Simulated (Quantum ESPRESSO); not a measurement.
## BP (P6_3mc): cell and dielectric tensors by ph.x

Aim: the relaxed cell of BP (P6_3mc) and its electronic and static dielectric tensors, which screen a charged defect from its periodic copies.

Calculated with Quantum ESPRESSO 7.5; Quantum ESPRESSO plane-wave DFT, PBEsol, GBRV 1.5 PBEsol potentials.

## Step 1: Set-up

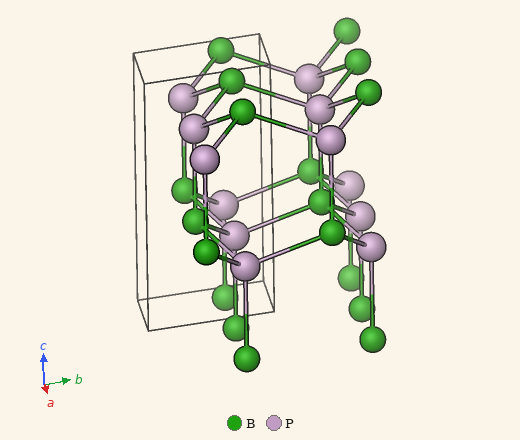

The starting structure, seen slightly off an axis (boron green, phosphorus pink). 3×2×1 cells are drawn. Some periodic images of atoms are drawn too.

## Step 2: Relaxing cell and atoms

Linear response needs a structure at rest, so cell and atoms are relaxed first, and a last SCF run takes the basis of the final cell.

File pw.in:

```
&CONTROL
  calculation = 'vc-relax'
  prefix = 'pwscf'
  outdir = './tmp'
  pseudo_dir = './pseudo'
  tprnfor = .true.
  tstress = .true.
  disk_io = 'low'
  nstep = 70
  forc_conv_thr = 0.00019
  etot_conv_thr = 0.0001
/
&SYSTEM
  ibrav = 0
  A = 3.1883156
  nat = 4
  ntyp = 2
  ecutwfc = 40
  ecutrho = 324
  nbnd = 12
  occupations = 'fixed'
/
&ELECTRONS
  conv_thr = 4d-09
  electron_maxstep = 100
  mixing_beta = 0.5
/
&IONS
  ion_dynamics = 'bfgs'
/
&CELL
  press_conv_thr = 0.3
/
ATOMIC_SPECIES
B     10.8100 b_pbesol_v1.4.uspp.F.UPF
P     30.9738 p_pbesol_v1.5.uspp.F.UPF
CELL_PARAMETERS alat
   1.0000000000    0.0000000000    0.0000000000
  -0.5000000000    0.8660254023    0.0000000000
   0.0000000000    0.0000000000    1.6592063533
ATOMIC_POSITIONS alat
B      0.5000000050    0.2886751312    0.8302790378
B     -0.0000000050    0.5773502711    0.0006758611
P      0.5000000050    0.2886751312    1.4511296981
P     -0.0000000050    0.5773502711    0.6215265214
K_POINTS automatic
9 9 5 0 0 0
```

Launch:

```sh
$ OMP_NUM_THREADS=1 mpirun -n 4 pw.x -nk 4 -in pw.in > pw.out
```

Log:

```text
[shortened: banners, details of potentials and solvers, and blank lines are left out]
     Message from routine setup:
     using ibrav=0 with symmetry is DISCOURAGED, use correct ibrav instead
     K-points division:     npool     =       4
     G-vector sticks info
     bravais-lattice index     =            0
     lattice parameter (alat)  =       6.0250  a.u.
     unit-cell volume          =     314.2762 (a.u.)^3
     number of atoms/cell      =            4
     number of atomic types    =            2
     number of electrons       =        16.00
     number of Kohn-Sham states=           12
     kinetic-energy cutoff     =      40.0000  Ry
     charge density cutoff     =     324.0000  Ry
     scf convergence threshold =      4.0E-09
     mixing beta               =       0.5000
     number of iterations used =            8  plain     mixing
     energy convergence thresh.=      1.0E-04
     force convergence thresh. =      1.9E-04
     press convergence thresh. =      3.0E-01
     Exchange-correlation= SLA  PW   PSX  PSC
                           (   1   4  10   8   0   0   0)
     nstep                     =           70
     crystal axes: (cart. coord. in units of alat)
               a(1) = (   1.000000   0.000000   0.000000 )
               a(2) = (  -0.500000   0.866025   0.000000 )
               a(3) = (   0.000000   0.000000   1.659206 )
     PseudoPot. # 1 for B  read from file:
     b_pbesol_v1.4.uspp.F.UPF
     Pseudo is Ultrasoft + core correction, Zval =  3.0
     PseudoPot. # 2 for P  read from file:
     p_pbesol_v1.5.uspp.F.UPF
     Pseudo is Ultrasoft + core correction, Zval =  5.0
[...]
atomic species   valence    mass     pseudopotential
     B                 3.00    10.81000     B ( 1.00)
     P                 5.00    30.97380     P ( 1.00)
     12 Sym. Ops. (no inversion) found ( 6 have fractional translation)
     site n.     atom                  positions (alat units)
         1        B      tau(   1) = (   0.5000000   0.2886751   0.8302790  )
         2        B      tau(   2) = (  -0.0000000   0.5773503   0.0006759  )
[...]
number of k points=    36
                       cart. coord. in units 2pi/alat
        k(    1) = (   0.0000000   0.0000000   0.0000000), wk =   0.0049383
        k(    2) = (   0.0000000   0.0000000   0.1205396), wk =   0.0098765
[...]
Dense  grid:    31041 G-vectors     FFT dimensions: (  36,  36,  60)
     Smooth grid:    10721 G-vectors     FFT dimensions: (  25,  25,  48)
     starting charge      15.9991, renormalised to      16.0000
     Self-consistent Calculation
     iteration #  1     ecut=    40.00 Ry     beta= 0.50
     total energy              =     -43.75765459 Ry
     estimated scf accuracy    <       0.30543417 Ry
     iteration #  2     ecut=    40.00 Ry     beta= 0.50
[...]
total energy              =     -43.79855947 Ry
     estimated scf accuracy    <       0.00000012 Ry
     iteration #  8     ecut=    40.00 Ry     beta= 0.50
[...]
k = 0.0000 0.0000 0.0000 (  1317 PWs)   bands (ev):
    -6.3046  -3.0431   0.1007   7.4063   7.4063   9.0926   9.5375   9.5375
    12.2291  12.2291  12.6851  12.6942
          k = 0.0000 0.0000 0.1205 (  1328 PWs)   bands (ev):
    -6.1272  -3.7107   1.0939   7.5472   7.5473   7.7911   9.2118   9.2118
    12.5364  12.5364  12.7863  13.1557
     [... the bands of further k-points are left out ...]
     highest occupied, lowest unoccupied level (ev):     9.5375   10.4045
!    total energy              =     -43.79855949 Ry
     estimated scf accuracy    <          7.2E-10 Ry
[...]
convergence has been achieved in   8 iterations
     Forces acting on atoms (cartesian axes, Ry/au):
     atom    1 type  1   force =     0.00000000    0.00000000    0.00017979
     atom    2 type  1   force =     0.00000000   -0.00000000    0.00017979
[...]
Total force =     0.000360     Total SCF correction =     0.000003
          total   stress  (Ry/bohr**3)                   (kbar)     P=      -13.93
  -0.00009152  -0.00000000   0.00000000          -13.46       -0.00        0.00
  -0.00000000  -0.00009152   0.00000000           -0.00      -13.46        0.00
[...]
number of scf cycles    =   1
     number of bfgs steps    =   0
     enthalpy           new  =     -43.7985594884 Ry
     new trust radius        =       0.0089637689 bohr
[...]
new unit-cell volume =    312.04880 a.u.^3 (    46.24086 Ang^3 )
[...]
CELL_PARAMETERS (alat=  6.02504328)
   0.997711930  -0.000000000   0.000000000
  -0.498855965   0.864043875   0.000000000
[...]
ATOMIC_POSITIONS (alat)
B                0.4988559698        0.2880146222        0.8282097235
B               -0.0000000050        0.5760292531        0.0007039179
[...]
Self-consistent Calculation
[...]
k = 0.0000 0.0000 0.0000 (  1317 PWs)   bands (ev):
[...]
k = 0.0000 0.0000 0.1209 (  1328 PWs)   bands (ev):
[...]
[... the bands of further k-points are left out ...]
     highest occupied, lowest unoccupied level (ev):     9.6572   10.4849
!    total energy              =     -43.79868397 Ry
[...]
convergence has been achieved in   6 iterations
     Forces acting on atoms (cartesian axes, Ry/au):
[...]
Total force =     0.000086     Total SCF correction =     0.000000
          total   stress  (Ry/bohr**3)                   (kbar)     P=        0.02
[...]
bfgs converged in   3 scf cycles and   2 bfgs steps
[...]
End of BFGS Geometry Optimization
     Final enthalpy           =     -43.7986839656 Ry
[...]
new unit-cell volume =    311.66887 a.u.^3 (    46.18456 Ang^3 )
[...]
CELL_PARAMETERS (alat=  6.02504328)
[...]
ATOMIC_POSITIONS (alat)
[...]
Self-consistent Calculation
[...]
c_bands:  1 eigenvalues not converged
     c_bands:  1 eigenvalues not converged
[...]
End of self-consistent calculation
          k = 0.0000 0.0000 0.0000 (  1305 PWs)   bands (ev):
    -6.2657  -2.9706   0.1522   7.5075   7.5075   9.2027   9.6572   9.6572
    12.3473  12.3473  12.8195  12.8509
          k = 0.0000 0.0000 0.1209 (  1328 PWs)   bands (ev):
    -6.0870  -3.6487   1.1578   7.6495   7.6495   7.8975   9.3282   9.3282
    12.6562  12.6562  12.9420  13.2906
     [... the bands of further k-points are left out ...]
     highest occupied, lowest unoccupied level (ev):     9.6572   10.4849
!    total energy              =     -43.79867858 Ry
[...]
The total energy is the sum of the following terms:
     one-electron contribution =      13.62456887 Ry
     hartree contribution      =       2.51256198 Ry
     xc contribution           =     -17.85626609 Ry
     ewald contribution        =     -42.07954335 Ry
     convergence has been achieved in  10 iterations
     Forces acting on atoms (cartesian axes, Ry/au):
     atom    1 type  1   force =     0.00000000   -0.00000000    0.00004301
     atom    2 type  1   force =     0.00000000   -0.00000000    0.00004301
[...]
Total force =     0.000086     Total SCF correction =     0.000001
          total   stress  (Ry/bohr**3)                   (kbar)     P=       -0.01
  -0.00000042   0.00000000   0.00000000           -0.06        0.00        0.00
  -0.00000000  -0.00000042   0.00000000           -0.00       -0.06        0.00
[...]
JOB DONE.
```

The job ended after 14 s (4 MPI ranks of Arm Neoverse V1, shared host; peak memory 0.34 GiB; 54 s of CPU time).

The volume goes from 46.57 to 46.18 Å³, a change of -0.8 %.

## Step 3: Response to a field and to displacements

After an SCF run on the relaxed cell, ph.x solves the response to a uniform field (electronic tensor, Born charges) and to each displacement at the zone centre; dynmat.x imposes the sum rule and adds the polar modes' share, which gives the static tensor.

File pw.in:

```
&CONTROL
  calculation = 'scf'
  prefix = 'pwscf'
  outdir = './tmp'
  pseudo_dir = './pseudo'
  tprnfor = .true.
  disk_io = 'low'
/
&SYSTEM
  ibrav = 0
  A = 3.17971964
  nat = 4
  ntyp = 2
  ecutwfc = 40
  ecutrho = 324
  nbnd = 12
  occupations = 'fixed'
/
&ELECTRONS
  conv_thr = 4d-09
  electron_maxstep = 100
  mixing_beta = 0.5
/
ATOMIC_SPECIES
B     10.8100 b_pbesol_v1.4.uspp.F.UPF
P     30.9738 p_pbesol_v1.5.uspp.F.UPF
CELL_PARAMETERS alat
   0.9999999993    0.0000000000    0.0000000000
  -0.4999999996    0.8660254016    0.0000000000
   0.0000000000    0.0000000000    1.6588217077
ATOMIC_POSITIONS alat
B      0.5000000046    0.2886751310    0.8301410362
B     -0.0000000050    0.5773502707    0.0007301823
P      0.5000000046    0.2886751310    1.4507388120
P     -0.0000000050    0.5773502707    0.6213279581
K_POINTS automatic
8 8 4 0 0 0
```

File ph.in:

```
dielectric tensors
&INPUTPH
  prefix = 'pwscf'
  outdir = './tmp'
  tr2_ph = 1d-15
  epsil = .true.
  trans = .true.
  fildyn = 'dyn'
  alpha_mix(1) = 0.5
/
0.0 0.0 0.0
```

File dynmat.in:

```
&INPUT
  fildyn = 'dyn'
  asr = 'crystal'
  lperm = .true.
/
```

Launch:

```sh
$ OMP_NUM_THREADS=1 mpirun -n 4 pw.x -nk 4 -in pw.in > pw.out
$ OMP_NUM_THREADS=1 mpirun -n 4 ph.x -nk 4 -in ph.in > ph.out
$ OMP_NUM_THREADS=1 dynmat.x -in dynmat.in > dynmat.out
```

Log:

```text
[shortened: banners, details of potentials and solvers, and blank lines are left out]
[banner, memory and clock lines left out]
     ./tmp/pwscf.save/
     IMPORTANT: XC functional enforced from input :
     Exchange-correlation= PBESOL
                           (   1   4  10   8   0   0   0)
     Any further DFT definition will be discarded
     Please, verify this is what you really want
     G-vector sticks info
     Number and degeneracy of irreps per q-point
       N         xq(1)         xq(2)         xq(3)   N irreps
       1   0.000000000   0.000000000   0.000000000       8
        1   1   1   1   2   2   2   2
     Calculation of q =    0.0000000   0.0000000   0.0000000
     dielectric tensors
     bravais-lattice index     =            0
     lattice parameter (alat)  =       6.0088  a.u.
     unit-cell volume          =     311.6689 (a.u.)^3
     number of atoms/cell      =            4
     number of atomic types    =            2
     kinetic-energy cut-off    =      40.0000  Ry
     charge density cut-off    =     324.0000  Ry
     convergence threshold     =      1.0E-15
     beta                      =       0.5000
     number of iterations used =            4
     Exchange-correlation= PBESOL
                           (   1   4  10   8   0   0   0)
     crystal axes: (cart. coord. in units of alat)
               a(1) = (  1.0000  0.0000  0.0000 )
               a(2) = ( -0.5000  0.8660  0.0000 )
               a(3) = (  0.0000  0.0000  1.6588 )
     Atoms inside the unit cell:
     site n.  atom      mass           positions (alat units)
        1  B      10.8100   tau(    1) = (    0.50000    0.28868    0.83014  )
        2  B      10.8100   tau(    2) = (   -0.00000    0.57735    0.00073  )
        3  P      30.9738   tau(    3) = (    0.50000    0.28868    1.45074  )
        4  P      30.9738   tau(    4) = (   -0.00000    0.57735    0.62133  )
     Computing dynamical matrix for
                    q = (   0.0000000   0.0000000   0.0000000 )
     13 Sym.Ops. (with q -> -q+G )
     G cutoff =  296.3198  (  30669 G-vectors)     FFT grid: ( 36, 36, 60)
     G cutoff =  146.3308  (  10577 G-vectors)  smooth grid: ( 25, 25, 48)
     number of k points=    30
                       cart. coord. in units 2pi/alat
        k(    1) = (   0.0000000   0.0000000   0.0000000), wk =   0.0078125
[... left out ...]
     PseudoPot. # 1 for B  read from file:
     b_pbesol_v1.4.uspp.F.UPF
     Pseudo is Ultrasoft + core correction, Zval =  3.0
     PseudoPot. # 2 for P  read from file:
     p_pbesol_v1.5.uspp.F.UPF
     Pseudo is Ultrasoft + core correction, Zval =  5.0
[...]
Mode symmetry, C_6v (6mm)  point group:
     Electric field:
     Dielectric constant
     Born effective charges as d Force / d E
     Atomic displacements:
     There are    8 irreducible representations
     Representation     1      1 modes -  To be done
     Representation     2      1 modes -  To be done
     Representation     3      1 modes -  To be done
     Representation     4      1 modes -  To be done
     Representation     5      2 modes -  To be done
     Representation     6      2 modes -  To be done
[... left out ...]
      Ex  (       -0.61121        0.00000       -0.00000 )
      Ey  (        0.00000       -0.61121        0.00000 )
      Ez  (        0.00000        0.00000       -0.57152 )
           atom    2  B     Mean Z*:       -0.59798
      Ex  (       -0.61121        0.00000        0.00000 )
      Ey  (        0.00000       -0.61121       -0.00000 )
      Ez  (        0.00000        0.00000       -0.57152 )
           atom    3  P     Mean Z*:        0.55630
      Ex  (        0.53852        0.00000        0.00000 )
      Ey  (        0.00000        0.53852        0.00000 )
      Ez  (        0.00000        0.00000        0.59187 )
           atom    4  P     Mean Z*:        0.55630
      Ex  (        0.53852        0.00000        0.00000 )
      Ey  (        0.00000        0.53852        0.00000 )
      Ez  (        0.00000        0.00000        0.59187 )
          Effective charges Sum: Mean:       -0.08335
             -0.14538        0.00000        0.00000
[... left out ...]
          Effective charges (d Force / dE) in cartesian axis with asr applied:
           atom    1  B     Mean Z*:       -0.57714
      E*x (       -0.57486       -0.00000       -0.00000 )
      E*y (       -0.00000       -0.57486        0.00000 )
      E*z (        0.00000       -0.00000       -0.58169 )
           atom    2  B     Mean Z*:       -0.57714
      E*x (       -0.57486       -0.00000        0.00000 )
      E*y (       -0.00000       -0.57486       -0.00000 )
      E*z (        0.00000       -0.00000       -0.58169 )
           atom    3  P     Mean Z*:        0.57714
      E*x (        0.57486        0.00000        0.00000 )
      E*y (        0.00000        0.57486        0.00000 )
      E*z (        0.00000        0.00000        0.58169 )
           atom    4  P     Mean Z*:        0.57714
      E*x (        0.57486        0.00000        0.00000 )
      E*y (        0.00000        0.57486        0.00000 )
      E*z (        0.00000       -0.00000        0.58169 )
     Representation #   1 mode #   1
     Self-consistent Calculation
[... left out ...]
     Self-consistent Calculation
[... left out ...]
     Self-consistent Calculation
[... left out ...]
          Dielectric constant in cartesian axis
          (       9.418530363      -0.000000000       0.000000000 )
          (      -0.000000000       9.418530394      -0.000000000 )
          (      -0.000000000       0.000000000       9.522540578 )
[... left out ...]
     freq (    1) =       0.137152 [THz] =       4.574908 [cm-1]
     freq (    2) =       0.137152 [THz] =       4.574908 [cm-1]
     freq (    3) =       0.454485 [THz] =      15.159978 [cm-1]
     freq (    4) =       6.263467 [THz] =     208.926778 [cm-1]
     freq (    5) =       6.263467 [THz] =     208.926778 [cm-1]
     freq (    6) =      15.371265 [THz] =     512.730195 [cm-1]
     freq (    7) =      22.891811 [THz] =     763.588609 [cm-1]
     freq (    8) =      23.107485 [THz] =     770.782722 [cm-1]
     freq (    9) =      23.107485 [THz] =     770.782723 [cm-1]
     freq (   10) =      23.948746 [THz] =     798.844167 [cm-1]
     freq (   11) =      24.229704 [THz] =     808.215923 [cm-1]
     freq (   12) =      24.229704 [THz] =     808.215925 [cm-1]
[... left out ...]
     freq (   1-   2) =          4.6  [cm-1]   --> E_1             I+R
     freq (   3-   3) =         15.2  [cm-1]   --> A_1             I+R
     freq (   4-   5) =        208.9  [cm-1]   --> E_2             R
     freq (   6-   6) =        512.7  [cm-1]   --> B_1
     freq (   7-   7) =        763.6  [cm-1]   --> B_1
     freq (   8-   9) =        770.8  [cm-1]   --> E_2             R
     freq (  10-  10) =        798.8  [cm-1]   --> A_1             I+R
     freq (  11-  12) =        808.2  [cm-1]   --> E_1             I+R
```

The job ended after 98 s (4 MPI ranks; peak memory 0.4 GiB; 6.5 min of CPU time).

dynmat.x ends with

```
# mode   [cm-1]    [THz]      IR
    1     -0.00   -0.0000    0.0000
    2      0.00    0.0000    0.0000
    3      0.00    0.0000    0.0000
    4    208.93    6.2635    0.0000
    5    208.93    6.2635    0.0000
    6    512.73   15.3713    0.0000
    7    763.59   22.8918    0.0000
    8    770.78   23.1075    0.0000
    9    770.78   23.1075    0.0000
   10    798.64   23.9427    1.9484
   11    808.24   24.2305    1.9029
   12    808.24   24.2305    1.9029

Electronic dielectric permittivity tensor (relative, adimensional)
         9.418530   -0.000000   -0.000000
        -0.000000    9.418530    0.000000
         0.000000   -0.000000    9.522541

 ... with zone-center polar mode contributions
         9.553050   -0.000000    0.000000
        -0.000000    9.553050    0.000000
         0.000000    0.000000    9.663608
```

Electronic dielectric tensor:

```
9.42 0.00 0.00
0.00 9.42 0.00
0.00 0.00 9.52
```

Static dielectric tensor:

```
9.55 0.00 0.00
0.00 9.55 0.00
0.00 0.00 9.66
```

Optical modes at the zone centre without the long-range field (cm⁻¹): 209, 209, 513, 764, 771, 771, 799, 808, 808.

## Step 4: What came out

- electronic dielectric constant, mean: 9.45
- static dielectric constant, mean: 9.59
- lowest optical mode: 209 cm⁻¹
- highest optical mode without the long-range field: 808 cm⁻¹

What this shows: The electrons alone screen by 9.45 on average and the ions raise this to 9.59, so the ions give 1 % of the static constant. All optical modes are real, so the cell is stable against zone-centre distortions; other wavevectors weren't tested. A semilocal functional tends to give too large an electronic constant, the mesh wasn't converged for it, and all is harmonic and at 0 K.

[Logs are printed without paths, hosts, clocks, repeated set-up lines and the standing remarks that a program may print on its own settings, such as how far it seeks lower states.]

[Hosts, paths, dates, database ids (printed as entryN), source tags and the programs' standing remarks are cut or masked in the printed files.]
